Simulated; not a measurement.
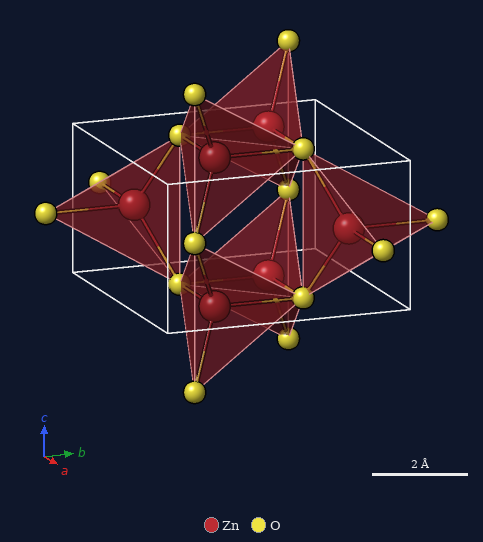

Fig. 1: The input geometry (polyhedral view of the cell of the calculation, seen slightly off an axis; polyhedra are completed across the faces of the cell). An atom can appear more than once, as a periodic image.

Geometry relaxation of ZnO (part 1 of 2)

- system: ZnO (8 atoms in the cell)
- method: DFT, PBE, plane waves, PAW, no spin polarisation

The structure derives from a Materials Project entry.

The input:
```yaml
crystal:
  lattice:
    - [5.51757007, 0.0, 0.0]
    - [0.0, 5.51757007, 0.0]
    - [0.0, 0.0, 3.25877877]
  atoms:
    - { symbol: Zn, position: [0.18197284, 0.18197284, 0.5] }
    - { symbol: Zn, position: [0.81802716, 0.81802716, 0.5] }
    - { symbol: Zn, position: [0.68197284, 0.31802716, 0.0] }
    - { symbol: Zn, position: [0.31802716, 0.68197284, 0.0] }
    - { symbol: O, position: [0.81724723, 0.18275277, 0.5] }
    - { symbol: O, position: [0.18275277, 0.81724723, 0.5] }
    - { symbol: O, position: [0.68275277, 0.68275277, 0.0] }
    - { symbol: O, position: [0.31724723, 0.31724723, 0.0] }
kpoints:
  mp_grid: { grid: [4, 4, 8] }
hamiltonian:
  xc: pbe
scf:
  occupations: { method: fermi_dirac, width: 0.02 }
relax:
  f_tol: 0.005
  cell: {}
```

Launched with:
```bash
dft run input.yaml --threads 4 --pin off --max-ram 5529MiB --backend cpu --events-out ev --progress --plain --runs-dir out
```

Log:
```
Engine: dft, aarch64-unknown-linux-gnu
Pseudopotentials: kind: paw
Pseudopotential: Zn, paw, valence charge 12, recommended cutoff 420 eV (normal), Zn.paw
Pseudopotential: O, paw, valence charge 6, recommended cutoff 420 eV (normal), O.paw
Functional definition: PBE
  parameter kappa = 0.804
  parameter beta = 0.06672455060314922
  exchange = pbe_x(kappa = kappa, mu = beta*pi^2/3)
  correlation = pbe_c(beta = beta)
Crystal: 8 atoms, lattice volume = 99.209 Å³
Basis set: ecut = 420 eV, 1967 PW (Γ), exchange–correlation on 80×80×48 points (8 copies of the dense FFT grid, shifted against one another)
Bands: 44, of which v1, the nominal top of the filled ones, is band 36 counted from 1 (35 counted from 0)
Symmetry: 16 space group operations
Space group: P42/mnm (ITA 136), of the structure as read, at distance tolerance 4.6e-5 Å
k-points: 30 of 128
Non-local potential: Zn, projectors of the file, l = 0: 2, l = 1: 2, l = 2: 3, l = 3: 1
Non-local potential: O, projectors of the file, l = 0: 2, l = 1: 2, l = 2: 1
PAW form: soft (Blöchl's): semilocal exchange-correlation on the pseudo side does not see the compensation charge
PAW one-centre angular grid: Zn, 590 points (default); XC on 64 Gauss nodes
PAW one-centre angular grid: O, 110 points (default); XC on 64 Gauss nodes
Initial density: superposition of atomic densities (neutral atoms: chi_scale 0, normalization atom), corrected by the library's trained network
Initial wavefunctions: pseudopotential atomic-orbital guess
Functional: x = pbe(κ = 0.804, μ = 0.2195149727645171), c = pbe(β = 0.06672455060314922)
SCF iter   1: F=—  HF=-15547.142953 eV  |F-HF|=—  |Δ(HF+E_count)|=         —  Δρ=1.43e-3  dr2=1.07e-3  ethr=1.77e-3  ⟨swp⟩=6.5  Hψ=5161  notcnv=0  defer=1
preconditioner: auto → Resta (q_TF=auto, 2.586 Å⁻¹)  ε∞=7.3  [insulator: Δε(μ)=0.821 eV  Ē_g=12.603 eV  σ=0.020 eV  W_gap=1.00  n_scr=38 (ndim 8)  ℏωp=31.6 eV  f_vac=0.068  D(μ)=0.00/eV (n_scr^D=0)  ε∞_Penn≈7.3]
SCF iter   2: F=—  HF=-15547.145239 eV  |F-HF|=—  |Δ(HF+E_count)|=   2.29e-3  Δρ=5.66e-4  dr2=1.39e-4  ethr=1.48e-6  ⟨swp⟩=2.5  Hψ=2844  notcnv=0  defer=53
SCF iter   3: F=—  HF=-15547.145302 eV  |F-HF|=—  |Δ(HF+E_count)|=   6.39e-5  Δρ=4.06e-4  dr2=1.22e-4  ethr=1.93e-7  ⟨swp⟩=2.0  Hψ=2199  notcnv=0  defer=53
SCF iter   4: F=—  HF=-15547.145361 eV  |F-HF|=—  |Δ(HF+E_count)|=   5.81e-5  Δρ=1.31e-4  dr2=1.44e-5  ethr=1.70e-7  ⟨swp⟩=2.1  Hψ=2196  notcnv=0  defer=53
SCF iter   5: F=—  HF=-15547.145386 eV  |F-HF|=—  |Δ(HF+E_count)|=   2.58e-5  Δρ=4.96e-5  dr2=2.27e-6  ethr=2.00e-8  ⟨swp⟩=2.1  Hψ=2173  notcnv=0  defer=53
SCF iter   6: F=—  HF=-15547.145387 eV  |F-HF|=—  |Δ(HF+E_count)|=   9.46e-7  Δρ=2.67e-5  dr2=6.33e-7  ethr=3.15e-9  ⟨swp⟩=2.0  Hψ=2276  notcnv=0  defer=53
SCF iter   7: F=-15547.145387 eV  HF=-15547.145387 eV  |F-HF|=3.04e-8  |Δ(HF+E_count)|=   2.29e-8  Δρ=6.15e-6  dr2=4.03e-8  ethr=1.39e-10  ⟨swp⟩=2.6  Hψ=5063  notcnv=0
SCF 1 converged in 7 iterations: F = -15547.145387 eV  dr2 = 4.03e-8
  greatest PAW one-centre occupation: 0.987 electrons in one spin orbital (limit 2), on the Zn atom at site 1 (counted from 0), in its partial waves of l = 2
relax step   1: F+E_penalty+E_count = -15547.14538733 eV  Δ(F+E_penalty+E_count) = +0.000e0 eV  max|allowed force component| = 2.514e-2 eV/Å  Δτ_max = 0.0000 Å  P = +5.005 GPa  Ω = 99.209 Å³  (7 SCF iters, dr2 threshold 1.00e-7 eV, accepted)
Crystal: 8 atoms, lattice volume = 101.138 Å³
Basis set: ecut = 420 eV, 1999 PW (Γ), exchange–correlation on 80×80×48 points (8 copies of the dense FFT grid, shifted against one another)
Initial density: handed on by an earlier stage of this run
Initial wavefunctions: those handed on with the density
iter 1 solved again at ethr=4.81e-6 eV; its pass at ethr=3.10e-3 eV (dr2=3.46e-3 eV) is discarded
SCF iter   1: F=—  HF=-15547.181394 eV  |F-HF|=—  |Δ(HF+E_count)|=         —  Δρ=1.98e-3  dr2=3.38e-3  ethr=4.81e-6  ⟨swp⟩=2.4  Hψ=5841  notcnv=0
preconditioner: auto → Resta (q_TF=auto, 2.578 Å⁻¹)  ε∞=7.3  [insulator: Δε(μ)=0.769 eV  Ē_g=12.446 eV  σ=0.020 eV  W_gap=1.00  n_scr=38 (ndim 8)  ℏωp=31.3 eV  f_vac=0.078  D(μ)=0.00/eV (n_scr^D=0)  ε∞_Penn≈7.3]
SCF iter   2: F=—  HF=-15547.180506 eV  |F-HF|=—  |Δ(HF+E_count)|=   8.87e-4  Δρ=6.05e-4  dr2=3.11e-4  ethr=4.70e-6  ⟨swp⟩=2.0  Hψ=2505  notcnv=0
SCF iter   3: F=—  HF=-15547.180479 eV  |F-HF|=—  |Δ(HF+E_count)|=   2.78e-5  Δρ=3.67e-4  dr2=1.73e-4  ethr=4.31e-7  ⟨swp⟩=3.0  Hψ=2510  notcnv=0
SCF iter   4: F=—  HF=-15547.180522 eV  |F-HF|=—  |Δ(HF+E_count)|=   4.37e-5  Δρ=2.60e-4  dr2=4.79e-5  ethr=2.40e-7  ⟨swp⟩=2.1  Hψ=2260  notcnv=0
SCF iter   5: F=—  HF=-15547.180524 eV  |F-HF|=—  |Δ(HF+E_count)|=   1.59e-6  Δρ=7.38e-5  dr2=4.06e-6  ethr=6.66e-8  ⟨swp⟩=2.0  Hψ=2280  notcnv=0
SCF iter   6: F=-15547.180531 eV  HF=-15547.180530 eV  |F-HF|=5.14e-7  |Δ(HF+E_count)|=   6.28e-6  Δρ=1.43e-5  dr2=1.99e-7  ethr=1.11e-9  ⟨swp⟩=4.1  Hψ=4676  notcnv=0
SCF 2 converged in 6 iterations: F = -15547.180531 eV  dr2 = 1.99e-7
relax step   2: F+E_penalty+E_count = -15547.18053065 eV  Δ(F+E_penalty+E_count) = -3.514e-2 eV  max|allowed force component| = 7.950e-3 eV/Å  Δτ_max = 0.0028 Å  P = +2.284 GPa  Ω = 101.138 Å³  energy of the carried Pulay correction = -8.192e-3 eV  (6 SCF iters, dr2 threshold 8.00e-7 eV, accepted)
Crystal: 8 atoms, lattice volume = 102.824 Å³
Basis set: ecut = 420 eV, 2015 PW (Γ), exchange–correlation on 80×80×48 points (8 copies of the dense FFT grid, shifted against one another)
iter 1 solved again at ethr=3.54e-6 eV; its pass at ethr=3.10e-3 eV (dr2=2.55e-3 eV) is discarded
SCF iter   1: F=—  HF=-15547.186591 eV  |F-HF|=—  |Δ(HF+E_count)|=         —  Δρ=1.68e-3  dr2=2.45e-3  ethr=3.54e-6  ⟨swp⟩=2.5  Hψ=6346  notcnv=0
preconditioner: auto → Resta (q_TF=auto, 2.571 Å⁻¹)  ε∞=7.3  [insulator: Δε(μ)=0.750 eV  Ē_g=12.342 eV  σ=0.020 eV  W_gap=1.00  n_scr=38 (ndim 8)  ℏωp=31.1 eV  f_vac=0.081  D(μ)=0.00/eV (n_scr^D=0)  ε∞_Penn≈7.3]
SCF iter   2: F=—  HF=-15547.185967 eV  |F-HF|=—  |Δ(HF+E_count)|=   6.23e-4  Δρ=5.37e-4  dr2=2.43e-4  ethr=3.41e-6  ⟨swp⟩=2.0  Hψ=2370  notcnv=0
SCF iter   3: F=—  HF=-15547.185912 eV  |F-HF|=—  |Δ(HF+E_count)|=   5.46e-5  Δρ=3.25e-4  dr2=1.36e-4  ethr=3.37e-7  ⟨swp⟩=3.0  Hψ=2578  notcnv=0
SCF iter   4: F=—  HF=-15547.185949 eV  |F-HF|=—  |Δ(HF+E_count)|=   3.67e-5  Δρ=2.23e-4  dr2=3.69e-5  ethr=1.89e-7  ⟨swp⟩=2.1  Hψ=2259  notcnv=0
SCF iter   5: F=—  HF=-15547.185951 eV  |F-HF|=—  |Δ(HF+E_count)|=   1.83e-6  Δρ=6.50e-5  dr2=3.20e-6  ethr=5.13e-8  ⟨swp⟩=2.0  Hψ=2280  notcnv=0
SCF iter   6: F=-15547.185957 eV  HF=-15547.185956 eV  |F-HF|=4.18e-7  |Δ(HF+E_count)|=   5.18e-6  Δρ=1.29e-5  dr2=1.64e-7  ethr=1.11e-9  ⟨swp⟩=4.3  Hψ=4682  notcnv=0
SCF 3 converged in 6 iterations: F = -15547.185957 eV  dr2 = 1.64e-7
relax step   3: F+E_penalty+E_count = -15547.18595655 eV  Δ(F+E_penalty+E_count) = -5.426e-3 eV  max|allowed force component| = 6.331e-3 eV/Å  Δτ_max = 0.0044 Å  P = +0.101 GPa  Ω = 102.824 Å³  energy of the carried Pulay correction = -1.523e-2 eV  (6 SCF iters, dr2 threshold 8.00e-7 eV, accepted)
Crystal: 8 atoms, lattice volume = 102.913 Å³
iter 1 solved again at ethr=1.45e-8 eV; its pass at ethr=3.10e-3 eV (dr2=1.05e-5 eV) is discarded
SCF iter   1: F=—  HF=-15547.185691 eV  |F-HF|=—  |Δ(HF+E_count)|=         —  Δρ=1.19e-4  dr2=9.83e-6  ethr=1.45e-8  ⟨swp⟩=2.1  Hψ=5697  notcnv=0
preconditioner: auto → Resta (q_TF=auto, 2.571 Å⁻¹)  ε∞=7.3  [insulator: Δε(μ)=0.763 eV  Ē_g=12.352 eV  σ=0.020 eV  W_gap=1.00  n_scr=38 (ndim 8)  ℏωp=31.1 eV  f_vac=0.078  D(μ)=0.00/eV (n_scr^D=0)  ε∞_Penn≈7.3]
SCF iter   2: F=—  HF=-15547.185636 eV  |F-HF|=—  |Δ(HF+E_count)|=   5.52e-5  Δρ=5.14e-5  dr2=1.72e-6  ethr=1.37e-8  ⟨swp⟩=2.0  Hψ=2264  notcnv=0
SCF iter   3: F=—  HF=-15547.185636 eV  |F-HF|=—  |Δ(HF+E_count)|=   9.26e-8  Δρ=2.33e-5  dr2=6.46e-7  ethr=2.38e-9  ⟨swp⟩=2.0  Hψ=2014  notcnv=0
SCF iter   4: F=—  HF=-15547.185636 eV  |F-HF|=—  |Δ(HF+E_count)|=   2.17e-7  Δρ=1.16e-5  dr2=1.37e-7  ethr=8.97e-10  ⟨swp⟩=2.0  Hψ=2232  notcnv=0
SCF iter   5: F=-15547.185637 eV  HF=-15547.185636 eV  |F-HF|=2.20e-8  |Δ(HF+E_count)|=   8.45e-8  Δρ=5.80e-6  dr2=3.41e-8  ethr=5.72e-11  ⟨swp⟩=4.6  Hψ=4738  notcnv=0
SCF 4 converged in 5 iterations: F = -15547.185637 eV  dr2 = 3.41e-8
  greatest PAW one-centre occupation: 0.987 electrons in one spin orbital (limit 2), on the Zn atom at site 3 (counted from 0), in its partial waves of l = 2
relax step   4: F+E_penalty+E_count = -15547.18563651 eV  Δ(F+E_penalty+E_count) = +3.200e-4 eV  max|allowed force component| = 4.256e-3 eV/Å  Δτ_max = 0.0004 Å  P = -0.004 GPa  Ω = 102.913 Å³  energy of the carried Pulay correction = -1.559e-2 eV  (5 SCF iters, dr2 threshold 4.12e-8 eV, accepted)
Initial wavefunctions: pseudopotential atomic-orbital guess (no wavefunctions were taken with the density)
iter 1 solved again at ethr=1.90e-7 eV; its pass at ethr=3.10e-3 eV (dr2=1.37e-4 eV) is discarded
SCF iter   1: F=—  HF=-15547.199187 eV  |F-HF|=—  |Δ(HF+E_count)|=         —  Δρ=6.17e-4  dr2=3.07e-5  ethr=1.90e-7  ⟨swp⟩=3.0  Hψ=8583  notcnv=0
preconditioner: auto → Resta (q_TF=auto, 2.571 Å⁻¹)  ε∞=7.3  [insulator: Δε(μ)=0.766 eV  Ē_g=12.354 eV  σ=0.020 eV  W_gap=1.00  n_scr=38 (ndim 8)  ℏωp=31.1 eV  f_vac=0.078  D(μ)=0.00/eV (n_scr^D=0)  ε∞_Penn≈7.3]
SCF iter   2: F=—  HF=-15547.203110 eV  |F-HF|=—  |Δ(HF+E_count)|=   3.92e-3  Δρ=3.28e-4  dr2=1.73e-5  ethr=4.26e-8  ⟨swp⟩=2.0  Hψ=2475  notcnv=0
SCF iter   3: F=—  HF=-15547.204155 eV  |F-HF|=—  |Δ(HF+E_count)|=   1.04e-3  Δρ=1.38e-4  dr2=1.48e-6  ethr=2.40e-8  ⟨swp⟩=2.2  Hψ=2178  notcnv=0
SCF iter   4: F=—  HF=-15547.204397 eV  |F-HF|=—  |Δ(HF+E_count)|=   2.42e-4  Δρ=2.10e-5  dr2=2.56e-7  ethr=2.06e-9  ⟨swp⟩=2.0  Hψ=2400  notcnv=0
SCF iter   5: F=—  HF=-15547.204397 eV  |F-HF|=—  |Δ(HF+E_count)|=   1.16e-7  Δρ=5.27e-6  dr2=7.98e-9  ethr=3.56e-10  ⟨swp⟩=2.0  Hψ=2280  notcnv=0
SCF iter   6: F=—  HF=-15547.204397 eV  |F-HF|=—  |Δ(HF+E_count)|=   1.34e-7  Δρ=3.21e-6  dr2=7.47e-9  ethr=1.11e-11  ⟨swp⟩=2.0  Hψ=2400  notcnv=0
SCF iter   7: F=—  HF=-15547.204397 eV  |F-HF|=—  |Δ(HF+E_count)|=   3.63e-8  Δρ=6.22e-7  dr2=5.81e-10  ethr=1.04e-11  ⟨swp⟩=2.8  Hψ=2402  notcnv=0
SCF iter   8: F=—  HF=-15547.204397 eV  |F-HF|=—  |Δ(HF+E_count)|=   1.42e-9  Δρ=4.62e-7  dr2=3.03e-10  ethr=1.00e-12  ⟨swp⟩=2.3  Hψ=2205  notcnv=0
SCF iter   9: F=-15547.204397 eV  HF=-15547.204397 eV  |F-HF|=7.28e-12  |Δ(HF+E_count)|=  1.27e-10  Δρ=9.24e-8  dr2=1.22e-11  ethr=1.00e-12  ⟨swp⟩=2.8  Hψ=5264  notcnv=0
SCF 5 converged in 9 iterations: F = -15547.204397 eV  dr2 = 1.22e-11
relax step   5: F+E_penalty+E_count = -15547.20439693 eV  Δ(F+E_penalty+E_count) = -1.876e-2 eV  max|allowed force component| = 5.183e-3 eV/Å  Δτ_max = 0.0000 Å  P = +0.241 GPa  Ω = 102.913 Å³  stress off target by 2.60e-1 GPa  SCF on the basis re-selected at this cell (its energy is not comparable with the rows above)  (9 SCF iters)
basis re-selected at this cell: Δ(F+E_penalty+E_count) = -1.876e-2 eV, ΔP = +0.245 GPa vs the last step (what re-selecting the basis moved, of the pressure what is left beyond the Pulay correction that the steps carried, after the strain that the cell walked since its last selection, with what the two solves' SCF thresholds leave and, on support functions, any second-order correction that the steps lacked; it is no measure of the basis error at this ecutwfc). This SCF's stress stands 2.60e-1 GPa from its target on what of the cell is left free (relax.cell.stress_tol is 5.00e-2 GPa) and its largest allowed force component is 5.18e-3 eV/Å (relax.f_tol is 5.00e-3 eV/Å): not within both, so this SCF does not close the relaxation
Crystal: 8 atoms, lattice volume = 103.133 Å³
Basis set: ecut = 420 eV, 2031 PW (Γ), exchange–correlation on 80×80×48 points (8 copies of the dense FFT grid, shifted against one another)
iter 1 solved again at ethr=1.44e-7 eV; its pass at ethr=3.10e-3 eV (dr2=1.04e-4 eV) is discarded
SCF iter   1: F=—  HF=-15547.203813 eV  |F-HF|=—  |Δ(HF+E_count)|=         —  Δρ=4.30e-4  dr2=9.34e-5  ethr=1.44e-7  ⟨swp⟩=2.5  Hψ=5685  notcnv=0
preconditioner: auto → Resta (q_TF=auto, 2.570 Å⁻¹)  ε∞=7.3  [insulator: Δε(μ)=0.757 eV  Ē_g=12.339 eV  σ=0.020 eV  W_gap=1.00  n_scr=38 (ndim 8)  ℏωp=31.0 eV  f_vac=0.078  D(μ)=0.00/eV (n_scr^D=0)  ε∞_Penn≈7.3]
SCF iter   2: F=—  HF=-15547.203740 eV  |F-HF|=—  |Δ(HF+E_count)|=   7.31e-5  Δρ=2.04e-4  dr2=2.01e-5  ethr=1.30e-7  ⟨swp⟩=2.6  Hψ=2367  notcnv=0
SCF iter   3: F=—  HF=-15547.203737 eV  |F-HF|=—  |Δ(HF+E_count)|=   2.79e-6  Δρ=6.36e-5  dr2=3.59e-6  ethr=2.80e-8  ⟨swp⟩=2.0  Hψ=2079  notcnv=0
SCF iter   4: F=—  HF=-15547.203737 eV  |F-HF|=—  |Δ(HF+E_count)|=   1.51e-7  Δρ=2.83e-5  dr2=6.84e-7  ethr=4.98e-9  ⟨swp⟩=2.0  Hψ=2278  notcnv=0
SCF iter   5: F=—  HF=-15547.203737 eV  |F-HF|=—  |Δ(HF+E_count)|=   3.39e-7  Δρ=1.60e-5  dr2=2.29e-7  ethr=2.35e-10  ⟨swp⟩=4.1  Hψ=4693  notcnv=0
SCF iter   6: F=-15547.203738 eV  HF=-15547.203737 eV  |F-HF|=1.95e-8  |Δ(HF+E_count)|=   6.77e-8  Δρ=3.06e-6  dr2=1.01e-8  ethr=2.35e-10  ⟨swp⟩=4.0  Hψ=4536  notcnv=0
SCF 6 converged in 6 iterations: F = -15547.203738 eV  dr2 = 1.01e-8
relax step   6: F+E_penalty+E_count = -15547.20373752 eV  Δ(F+E_penalty+E_count) = +6.594e-4 eV  max|allowed force component| = 2.030e-3 eV/Å  Δτ_max = 0.0017 Å  P = +0.016 GPa  Ω = 103.133 Å³  energy of the carried Pulay correction = -9.019e-4 eV  (6 SCF iters, dr2 threshold 1.69e-7 eV, accepted)
Crystal: 8 atoms, lattice volume = 103.143 Å³
iter 1 solved again at ethr=4.31e-10 eV; its pass at ethr=3.10e-3 eV (dr2=3.10e-7 eV) is discarded
```

Time and hardware: the PBE relaxation behind this (8 atoms in its input) took 15 s of wall time on 4 threads of Arm Neoverse V1, with a peak memory of 0.49 GiB. The host was shared, and the program was a development build.
